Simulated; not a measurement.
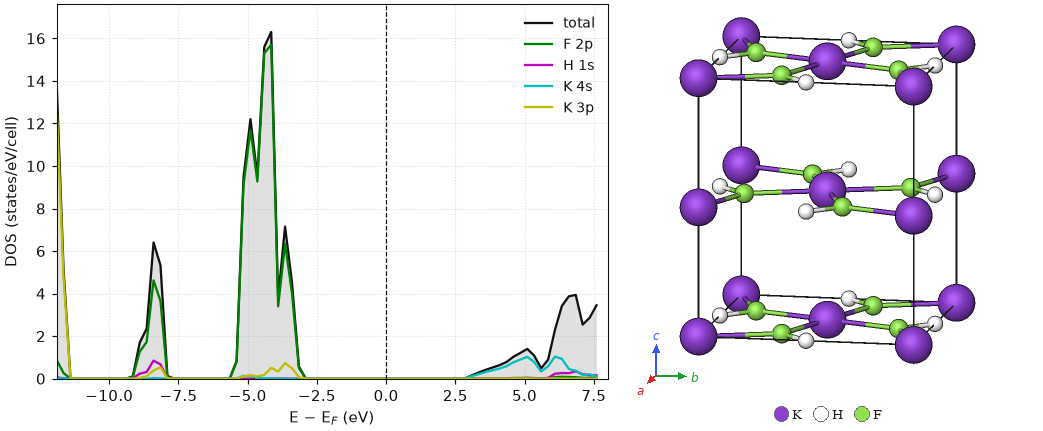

Density of states, beside the structure. Energies are counted from the Fermi level. The partial curves are projected on Löwdin-orthogonalised atomic shells; they sum to less than the total at higher energies, where shells without a projector contribute.

The material is KHF2, space group I4/mcm, 8 atoms in the cell, a database entry, rescaled.

Computed with an electronic-structure code: DFT with PBE, PAW plane waves, no spin polarisation, 6×6×7 k mesh, Fermi-Dirac smearing of 0.1 eV.

Metal or insulator, going by the density of states?

Answer. There is a gap; over the k points computed it is 6.06 eV.

Where is the tallest peak in the window, and which states make it?

Answer. The tallest peak in the window is at −4.2 eV; by projected weight it is F 2p almost alone.

How wide is the upper valence band?

Answer. The upper group of valence states starts about 2.2 eV under the valence-band top (which lies at −3.2 eV on this axis), with a gap beneath it; it holds about 20 electrons a cell.

Which states form the top of the valence band?

Answer. By projected weight, the top eV of the valence band is F 2p almost alone.

The atoms aren't at rest in this cell (largest force 1.1 eV/Å), so the relaxed material can differ. The cell is at 22 GPa in this functional.

Time and hardware: the run behind this (8 atoms in its input) took 69 s (wall time) on one thread (processor not recorded). The program was a development build.
